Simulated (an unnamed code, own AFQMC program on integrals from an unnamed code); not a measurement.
# AlNH (doublet): AFQMC on the coupled-cluster ladder at angle Al1–N2–H3 = 130.8°, cc-pVDZ

Aim: compute AlNH (doublet) with auxiliary-field quantum Monte Carlo on the same integrals as coupled cluster, and set the energies side by side.

Program: unnamed code, Gaussian basis, and an in-house AFQMC program on its integrals; all values are calculated. Level of theory: cc-pVDZ, frozen cores. These are calculated values, not measurements.

Plan: PBE (unrestricted); r2SCAN (unrestricted); PBE0 (unrestricted); B3LYP (unrestricted); wB97M-V (unrestricted); B2PLYP (unrestricted); CCSD(T) on UHF; CCSDT(Q) on UHF; Phaseless AFQMC, CISD trial on UHF; Phaseless AFQMC, single-determinant trial on UHF; Phaseless AFQMC, CID trial on UHF.

10 further runs of the same task are left out: 10 that didn't finish.

## (1) What is computed

The geometry derives from a PBE0/def2-TZVP stationary point (not a proven minimum). One angle is set to the value named; bond lengths are kept.

3 atoms, charge 0, spin multiplicity 2.

Atoms are counted from 1 here; the program's logs count them from 0.

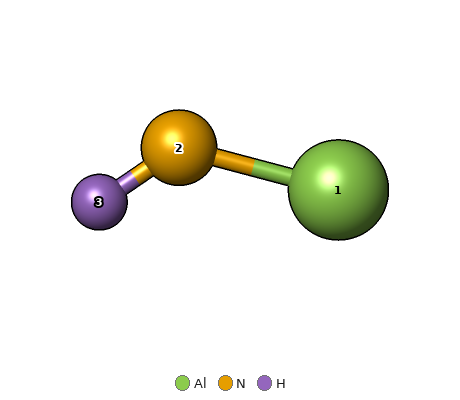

The structure; aluminium green, nitrogen amber, hydrogen purple; atoms are numbered from 1 in the order of the file.

Coordinates:

```xyz
3

Al    0.00000    0.03268    0.63653
N     0.00000   -0.10666   -1.09530
H     0.00000    0.60749   -1.81839
```

## (2) PBE (unrestricted)

in.yaml

```yaml
crystal:
  periodic: [false, false, false]
  atoms:
    - {symbol: Al, position_ang: [0.000000, 0.032676, 0.636525]}
    - {symbol: N, position_ang: [0.000000, -0.106661, -1.095305]}
    - {symbol: H, position_ang: [0.000000, 0.607486, -1.818390]}
basis:
  gaussian: {orbitals: cc-pVDZ}
magnetization: {spin_polarized: true, initial_magnetization: 1}
hamiltonian: {xc: {name: PBE}}
output: {orbitals: {seedname: orbitals}}
```

Started as:

```
$ dft run in.yaml --threads 1 --pin off --events-out ev --progress --plain --max-ram 1382MiB
```

The log of the run:

```text
Functional definition: PBE
  name "PBE"
  cite "Perdew, Burke & Ernzerhof, Phys. Rev. Lett. 77, 3865 (1996) doi:10.1103/PhysRevLett.77.3865"
  parent pbe
  parameter kappa = 0.804
  parameter beta = 0.06672455060314922
  exchange = pbe_x(kappa = kappa, mu = beta*pi^2/3)
  correlation = pbe_c(beta = beta)
362 factors; integrals over basis functions are off by at most 1.2e-3 eV
mean field evaluation 1: about -8078.5269 eV, gradient 5.7e1 eV
mean field evaluation 2: about -7926.2322 eV, gradient 1.1e2 eV
mean field evaluation 4: about -8081.7144 eV, gradient 4.4e1 eV
mean field evaluation 8: about -8095.6894 eV, gradient 4.3e-1 eV
mean field evaluation 16: about -8095.6897 eV, gradient 2.6e-4 eV
mean field evaluation 32: about -8095.1695 eV, gradient 1.5e-4 eV
mean field -8095.68967032 eV, -297.5111079286 hartree, gradient 4.0e-6 eV, S^2 0.767896; 4 other end points of the search recorded, 0 dependent functions left out
reference -8095.68969922 eV, -297.5111089909 hartree; 11, 10 occupied and 26, 27 virtual orbitals, 362 factors
Total energy: -8095.68969922 eV, -297.5111089909 hartree
```

Wall time 1.9 s (1 thread of Intel Xeon Platinum 8259CL at 2.50GHz (Skylake/Cascade Lake), shared host).

From the report: ⟨S²⟩ of the determinant 0.768 (pure doublet: 0.75).

## (3) r2SCAN (unrestricted)

Changes to in.yaml since step 2:

```diff
@@ -9,3 +9,2 @@
 magnetization: {spin_polarized: true, initial_magnetization: 1}
-hamiltonian: {xc: {name: PBE}}
-output: {orbitals: {seedname: orbitals}}
+hamiltonian: {xc: {name: r2SCAN}}
```

Same command.

The log of the run:

```text
Functional definition: r2SCAN
  name "r2SCAN"
  cite "Furness, Kaplan, Ning, Perdew & Sun, J. Phys. Chem. Lett. 11, 8208 (2020) doi:10.1021/acs.jpclett.0c02405"
  cite "Furness, Kaplan, Ning, Perdew & Sun, J. Phys. Chem. Lett. 11, 9248 (2020) doi:10.1021/acs.jpclett.0c03077"
  parent r2scan
  parameter k0 = 0.174
  parameter k1 = 0.065
  parameter a1 = 4.9479
  exchange = r2scan_x(k0 = k0, k1 = k1, a1 = a1)
  correlation = r2scan_c
362 factors; integrals over basis functions are off by at most 1.2e-3 eV
mean field evaluation 1: about -8084.5677 eV, gradient 5.3e1 eV
mean field evaluation 2: about -7945.1974 eV, gradient 1.1e2 eV
mean field evaluation 4: about -8091.5207 eV, gradient 3.4e1 eV
mean field evaluation 8: about -8099.5379 eV, gradient 2.1e-1 eV
mean field evaluation 16: about -8099.5400 eV, gradient 9.5e-4 eV
mean field evaluation 32: about -8099.1358 eV, gradient 2.6e-4 eV
mean field -8099.54000755 eV, -297.6526052121 hartree, gradient 2.5e-6 eV, S^2 0.805201; 4 other end points of the search recorded, 0 dependent functions left out
reference -8099.54001964 eV, -297.6526056562 hartree; 11, 10 occupied and 26, 27 virtual orbitals, 362 factors
Total energy: -8099.54001964 eV, -297.6526056562 hartree
```

It took 3.5 s on 1 thread of Intel Xeon Platinum 8259CL at 2.50GHz (Skylake/Cascade Lake), shared host.

From the report: ⟨S²⟩ of the determinant 0.805 (pure doublet: 0.75).

## (4) PBE0 (unrestricted)

Changes to in.yaml since step 3:

```diff
@@ -9,2 +9,3 @@
 magnetization: {spin_polarized: true, initial_magnetization: 1}
-hamiltonian: {xc: {name: r2SCAN}}
+hamiltonian: {xc: {name: PBE0}}
+output: {orbitals: {seedname: orbitals}}
```

The command is unchanged.

The log of the run:

```text
Functional definition: PBE0
  name "PBE0"
  cite "Adamo & Barone, J. Chem. Phys. 110, 6158 (1999) doi:10.1063/1.478522"
  cite "Perdew, Burke & Ernzerhof, Phys. Rev. Lett. 77, 3865 (1996) doi:10.1103/PhysRevLett.77.3865"
  parent pbe
  parameter a = 0.25
  parameter kappa = 0.804
  parameter beta = 0.06672455060314922
  exchange = (1 - a)*pbe_x(kappa = kappa, mu = beta*pi^2/3) + a*exact_x
  correlation = pbe_c(beta = beta)
362 factors; integrals over basis functions are off by at most 1.2e-3 eV
mean field evaluation 1: about -8083.2495 eV, gradient 4.9e1 eV
mean field evaluation 2: about -7979.0630 eV, gradient 1.1e2 eV
mean field evaluation 4: about -8094.9689 eV, gradient 1.3e1 eV
mean field evaluation 8: about -8096.1283 eV, gradient 5.9e-1 eV
mean field evaluation 16: about -8096.1892 eV, gradient 1.5e-3 eV
mean field evaluation 32: about -8096.1670 eV, gradient 1.4e0 eV
mean field -8096.18924383 eV, -297.5294669164 hartree, gradient 7.3e-6 eV, S^2 0.797080; 3 other end points of the search recorded, 0 dependent functions left out
reference -8096.18926568 eV, -297.5294677195 hartree; 11, 10 occupied and 26, 27 virtual orbitals, 362 factors
Total energy: -8096.18926568 eV, -297.5294677195 hartree
```

Run time: 2 s. Hardware: 1 thread of Intel Xeon Platinum 8259CL at 2.50GHz (Skylake/Cascade Lake), shared host.

From the report: ⟨S²⟩ of the determinant 0.797 (pure doublet: 0.75).

## (5) B3LYP (unrestricted)

Changes to in.yaml since step 4:

```diff
@@ -9,3 +9,2 @@
 magnetization: {spin_polarized: true, initial_magnetization: 1}
-hamiltonian: {xc: {name: PBE0}}
-output: {orbitals: {seedname: orbitals}}
+hamiltonian: {xc: {name: B3LYP}}
```

Same command.

The log of the run:

```text
Functional definition: B3LYP
  name "B3LYP"
  cite "Stephens, Devlin, Chabalowski & Frisch, J. Phys. Chem. 98, 11623 (1994) doi:10.1021/j100096a001"
  cite "Becke, Phys. Rev. A 38, 3098 (1988) doi:10.1103/PhysRevA.38.3098"
  cite "Lee, Yang & Parr, Phys. Rev. B 37, 785 (1988) doi:10.1103/PhysRevB.37.785"
  cite "Vosko, Wilk & Nusair, Can. J. Phys. 58, 1200 (1980) doi:10.1139/p80-159"
  parameter a0 = 0.2
  parameter ax = 0.72
  parameter ac = 0.81
  exchange = (1 - a0 - ax)*slater_x + ax*b88_x + a0*exact_x
  correlation = (1 - ac)*vwn_rpa_c + ac*lyp_c
362 factors; integrals over basis functions are off by at most 1.2e-3 eV
mean field evaluation 1: about -8087.0864 eV, gradient 5.3e1 eV
mean field evaluation 2: about -7963.7359 eV, gradient 1.1e2 eV
mean field evaluation 4: about -8099.2931 eV, gradient 1.9e1 eV
mean field evaluation 8: about -8101.6645 eV, gradient 5.1e-1 eV
mean field evaluation 16: about -8101.7063 eV, gradient 1.0e-3 eV
mean field evaluation 32: about -8101.7063 eV, gradient 7.3e-6 eV
mean field -8101.70629452 eV, -297.7322147899 hartree, gradient 7.3e-6 eV, S^2 0.779740; 1 other end points of the search recorded, 0 dependent functions left out
reference -8101.70647210 eV, -297.7322213157 hartree; 11, 10 occupied and 26, 27 virtual orbitals, 362 factors
Total energy: -8101.70647210 eV, -297.7322213157 hartree
```

Wall time 1.7 s (1 thread of Intel Xeon Platinum 8259CL at 2.50GHz (Skylake/Cascade Lake), shared host).

From the report: ⟨S²⟩ of the determinant 0.780 (pure doublet: 0.75).

## (6) wB97M-V (unrestricted)

Changes to in.yaml since step 5:

```diff
@@ -9,2 +9,3 @@
 magnetization: {spin_polarized: true, initial_magnetization: 1}
-hamiltonian: {xc: {name: B3LYP}}
+hamiltonian: {xc: {name: wB97M-V}}
+output: {orbitals: {seedname: orbitals}}
```

Same command.

The log of the run:

```text
Functional definition: wB97M-V
  name "wB97M-V"
  cite "Mardirossian & Head-Gordon, J. Chem. Phys. 144, 214110 (2016) doi:10.1063/1.4952647"
  cite "Becke, J. Chem. Phys. 107, 8554 (1997) doi:10.1063/1.475007"
  cite "Vydrov & Van Voorhis, J. Chem. Phys. 133, 244103 (2010) doi:10.1063/1.3521275"
  # Of w^i u^j: cxij and so on, Table III.
  parameter omega = 0.3/bohr
  parameter cx = 0.15
  parameter cx01 = 1.007
  parameter cx10 = 0.259
  parameter css00 = 0.443
  parameter css04 = -1.437
  parameter css10 = -4.535
  parameter css20 = -3.390
  parameter css43 = 4.278
  parameter cos00 = 1.000
  parameter cos10 = 1.358
  parameter cos20 = 2.924
  parameter cos21 = -8.812
  parameter cos60 = -1.390
  parameter cos61 = 9.142
  parameter b = 6.0
  parameter c = 0.01
  gx(w, u) = 1 - cx + cx01*u + cx10*w
  gss(w, u) = css00 + css04*u^4 + css10*w + css20*w^2 + css43*w^4*u^3
  gos(w, u) = cos00 + cos10*w + (cos20 + cos21*u)*w^2 + (cos60 + cos61*u)*w^6
  exchange = spin_sum(e_x_unif_sr(omega)*gx(b97_w, b97_u_x)) + cx*exact_x_sr(omega) + exact_x_lr(omega)
  correlation = spin_sum(e_c_pw_mod_same_spin*gss(b97_w, b97_u_same))
      + integral(e_c_pw_mod_opposite_spin*gos(b97_w_opposite, b97_u_opposite)) + vv10(b, c)
362 factors; integrals over basis functions are off by at most 1.2e-3 eV
116 factors; integrals over basis functions are off by at most 2.0e-5 eV
mean field evaluation 1: about -8090.4584 eV, gradient 4.2e1 eV
mean field evaluation 2: about -8049.0265 eV, gradient 8.6e1 eV
mean field evaluation 4: about -8099.8651 eV, gradient 1.9e0 eV
mean field evaluation 8: about -8100.0871 eV, gradient 5.6e-1 eV
mean field evaluation 16: about -8100.1309 eV, gradient 1.3e-2 eV
mean field evaluation 32: about -8100.0002 eV, gradient 2.4e0 eV
mean field -8100.13085489 eV, -297.6743184514 hartree, gradient 3.0e-6 eV, S^2 0.771818; 3 other end points of the search recorded, 0 dependent functions left out
reference -8100.13088910 eV, -297.6743197084 hartree; 11, 10 occupied and 26, 27 virtual orbitals, 362 factors
Total energy: -8100.13088910 eV, -297.6743197084 hartree
```

Wall time 7 s (1 thread of Intel Xeon Platinum 8259CL at 2.50GHz (Skylake/Cascade Lake), shared host).

From the report: ⟨S²⟩ of the determinant 0.772 (pure doublet: 0.75).

## (7) B2PLYP (unrestricted)

Changes to in.yaml since step 6:

```diff
@@ -9,3 +9,3 @@
 magnetization: {spin_polarized: true, initial_magnetization: 1}
-hamiltonian: {xc: {name: wB97M-V}}
-output: {orbitals: {seedname: orbitals}}
+hamiltonian: {xc: {name: B2PLYP}}
+correlation: {electrons: outside_noble_gas}
```

Same command.

The log of the run:

```text
Functional definition: B2PLYP
  name "B2PLYP"
  cite "Grimme, J. Chem. Phys. 124, 034108 (2006) doi:10.1063/1.2148954"
  cite "Becke, Phys. Rev. A 38, 3098 (1988) doi:10.1103/PhysRevA.38.3098"
  cite "Lee, Yang & Parr, Phys. Rev. B 37, 785 (1988) doi:10.1103/PhysRevB.37.785"
  parameter a = 0.53
  parameter c = 0.27
  exchange = (1 - a)*b88_x + a*exact_x
  correlation = (1 - c)*lyp_c + c*(mp2_os + mp2_ss)
362 factors; integrals over basis functions are off by at most 1.2e-3 eV
mean field evaluation 1: about -8084.5273 eV, gradient 4.2e1 eV
mean field evaluation 2: about -8084.5278 eV, gradient 4.2e1 eV
mean field evaluation 4: about -8092.8484 eV, gradient 1.2e1 eV
mean field evaluation 8: about -8094.4750 eV, gradient 1.4e0 eV
mean field evaluation 16: about -8094.5818 eV, gradient 7.7e-3 eV
mean field evaluation 32: about -8094.5809 eV, gradient 1.6e-1 eV
mean field evaluation 64: about -8053.4306 eV, gradient 3.4e1 eV
mean field evaluation 96: about -8094.5138 eV, gradient 4.2e-1 eV
mean field -8094.58182830 eV, -297.4703954853 hartree, gradient 9.8e-6 eV, S^2 0.821253; 5 other end points of the search recorded, 0 dependent functions left out
6 core orbitals not correlated: weight in the atoms' cores, before any rotation towards them, 1.000 or more for the frozen orbitals, at most 0.000 for the correlated occupied ones
reference -8094.58194114 eV, -297.4703996322 hartree; 5, 4 occupied and 26, 27 virtual orbitals, 362 factors
second order -6.56656280 eV of doubles, -0.00000000 eV of singles
Total energy: -8096.35491309 eV, -297.5355551497 hartree
```

Run time: 5.5 s. Hardware: 1 thread of Intel Xeon Platinum 8259CL at 2.50GHz (Skylake/Cascade Lake), shared host.

From the report: ⟨S²⟩ of the determinant 0.821 (pure doublet: 0.75).

## (8) CCSD(T) on UHF

Changes to in.yaml since step 7:

```diff
@@ -9,3 +9,2 @@
 magnetization: {spin_polarized: true, initial_magnetization: 1}
-hamiltonian: {xc: {name: B2PLYP}}
-correlation: {electrons: outside_noble_gas}
+correlation: {method: ccsd_t, electrons: outside_noble_gas, hamiltonian_folder: ham}
```

Launched as before.

The log of the run:

```text
Functional definition: HF
  name "HF"
  cite "Fock, Z. Phys. 61, 126 (1930) doi:10.1007/BF01340294"
  parent pbe
  exchange = exact_x
  correlation = 0
362 factors; integrals over basis functions are off by at most 1.2e-3 eV
mean field evaluation 1: about -8072.7338 eV, gradient 3.1e1 eV
mean field evaluation 2: about -8072.7359 eV, gradient 3.1e1 eV
mean field evaluation 4: about -8078.1115 eV, gradient 3.1e0 eV
mean field evaluation 8: about -8078.9829 eV, gradient 8.8e-1 eV
mean field evaluation 16: about -8079.0483 eV, gradient 2.2e-6 eV
mean field evaluation 32: about -8072.7349 eV, gradient 3.1e1 eV
mean field evaluation 64: about -8079.0458 eV, gradient 3.4e-2 eV
mean field evaluation 96: about -8079.0558 eV, gradient 1.4e-3 eV
mean field evaluation 128: about -8074.8473 eV, gradient 1.6e1 eV
mean field evaluation 160: about -8079.0899 eV, gradient 1.3e-1 eV
mean field evaluation 192: about -8079.0901 eV, gradient 6.9e-2 eV
mean field evaluation 224: about -8079.0480 eV, gradient 9.1e-2 eV
mean field evaluation 256: about -8079.0878 eV, gradient 2.6e-1 eV
mean field evaluation 288: about -8079.0722 eV, gradient 7.5e-2 eV
mean field evaluation 320: about -8078.0427 eV, gradient 1.7e-4 eV
mean field evaluation 352: about -8078.0064 eV, gradient 2.3e-1 eV
mean field evaluation 384: about -8079.0558 eV, gradient 1.0e-2 eV
mean field evaluation 416: about -8076.8610 eV, gradient 1.6e-2 eV
mean field evaluation 448: about -8075.6100 eV, gradient 7.3e-3 eV
mean field evaluation 480: about -8075.5377 eV, gradient 2.8e-4 eV
mean field evaluation 512: about -8077.7387 eV, gradient 3.7e-1 eV
mean field evaluation 544: about -8077.7570 eV, gradient 2.6e-3 eV
mean field evaluation 576: about -8077.7571 eV, gradient 3.1e-3 eV
mean field evaluation 608: about -8075.9285 eV, gradient 3.9e0 eV
mean field evaluation 640: about -8073.4488 eV, gradient 4.9e-2 eV
mean field evaluation 672: about -8073.8571 eV, gradient 9.2e-1 eV
mean field evaluation 704: about -8073.7250 eV, gradient 1.3e-3 eV
mean field evaluation 736: about -8072.2077 eV, gradient 9.5e-2 eV
mean field evaluation 768: about -8079.0558 eV, gradient 7.3e-3 eV
mean field evaluation 800: about -8071.3815 eV, gradient 1.2e1 eV
mean field evaluation 832: about -8076.8057 eV, gradient 3.2e-1 eV
mean field evaluation 864: about -8075.4863 eV, gradient 5.6e-3 eV
mean field evaluation 896: about -8078.0427 eV, gradient 2.6e-3 eV
mean field evaluation 928: about -8079.0244 eV, gradient 3.6e-1 eV
mean field evaluation 960: about -8077.7568 eV, gradient 1.7e-2 eV
mean field evaluation 992: about -8077.7571 eV, gradient 3.3e-3 eV
mean field evaluation 1024: about -8075.3871 eV, gradient 5.5e0 eV
mean field evaluation 1056: about -8077.7570 eV, gradient 2.3e-3 eV
mean field evaluation 1088: about -8077.9696 eV, gradient 2.0e-1 eV
mean field -8079.09016444 eV, -296.9010873391 hartree, gradient 2.7e-6 eV, S^2 0.932090; 22 other end points of the search recorded, 0 dependent functions left out
determinant -8079.09016444 eV, -296.9010873391 hartree, with singles and doubles -8084.72034276 eV, -297.1079925761 hartree
determinant -8079.05582010 eV, -296.8998252079 hartree, with singles and doubles -8084.67035603 eV, -297.1061555978 hartree
determinant -8079.04826458 eV, -296.8995475479 hartree, with singles and doubles -8084.80245095 eV, -297.1110099963 hartree
determinant -8078.04265421 eV, -296.8625920482 hartree, with singles and doubles -8084.31433211 eV, -297.0930719600 hartree
determinant -8077.97058712 eV, -296.8599436315 hartree, with singles and doubles -8084.56752526 eV, -297.1023766367 hartree
determinant -8076.86097463 eV, -296.8191661248 hartree, with singles and doubles -8081.65815247 eV, -296.9954591585 hartree
determinant -8076.81683009 eV, -296.8175438428 hartree, with singles and doubles -8083.19979212 eV, -297.0521133709 hartree
determinant -8076.29651508 eV, -296.7984226190 hartree, with singles and doubles -8081.11215122 eV, -296.9753939829 hartree
determinant -8075.60997624 eV, -296.7731927819 hartree, with singles and doubles -8081.22977468 eV, -296.9797165652 hartree
determinant -8079.09016444 eV, -296.9010873391 hartree, with singles and doubles -8084.79057852 eV, -297.1105736926 hartree
determinant -8079.05582010 eV, -296.8998252079 hartree, with singles and doubles -8084.67111457 eV, -297.1061834737 hartree
determinant -8079.04826458 eV, -296.8995475479 hartree, with singles and doubles -8084.83645789 eV, -297.1122597286 hartree
determinant -8078.04265421 eV, -296.8625920482 hartree, with singles and doubles -8084.52741442 eV, -297.1009025904 hartree
determinant -8077.97058712 eV, -296.8599436315 hartree, with singles and doubles -8084.66354724 eV, -297.1059053794 hartree
6 core orbitals not correlated: weight in the atoms' cores, before any rotation towards them, 1.000 or more for the frozen orbitals, at most 0.000 for the correlated occupied ones
reference -8079.04826458 eV, -296.8995475479 hartree; 5, 4 occupied and 26, 27 virtual orbitals, 362 factors
second order -4.85960449 eV of doubles, -0.00000000 eV of singles
cycle   1  -5.78819006 eV  change    3.3e-6 eV  update   4.1e-6
perturbative correction -0.20588084 eV, -0.0075659812 hartree
Total energy: -8085.04233548 eV, -297.1198255904 hartree
```

Wall time 10 s (1 thread of Intel Xeon Platinum 8259CL at 2.50GHz (Skylake/Cascade Lake), shared host).

From the report: ⟨S²⟩ of the determinant 0.959 (pure doublet: 0.75); correlation -5.9941 eV; T1 0.070; largest double amplitude 0.08.

This run also writes the integrals to the folder ham.

(Continued in part 2 of 2.)
